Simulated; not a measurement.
# The crystal structure of GaNi₃

GaNi₃, cubic, space group Pm3̄m (No. 221); a = 3.540 Å. The picture shows the structure after relaxing cell and atoms with r²SCAN.

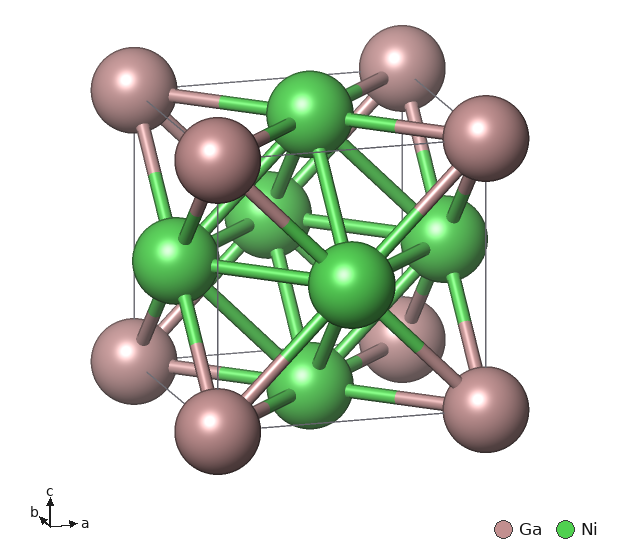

Thin lines mark the conventional cell.

Around each Ga lie twelve Ni, at the corners of a regular cuboctahedron, 2.50 Å away. Around each Ni lie eight Ni and four Ga, at the corners of a regular cuboctahedron, 2.50 Å away.

The conventional cell holds 1 formula unit in 44.4 Å³, which makes a density of 9.20 g/cm³. The structure is taken as given: this run doesn't tell whether it is the form that the compound takes at room conditions.

Cost of the run (cell relaxation, r2SCAN, spin-polarised, GaNi3, 4 atoms, k-mesh 11×11×11, cutoff 500 eV): 23 s of wall time on 4 threads of Intel Xeon Gold 6455B (Sapphire Rapids), shared host.
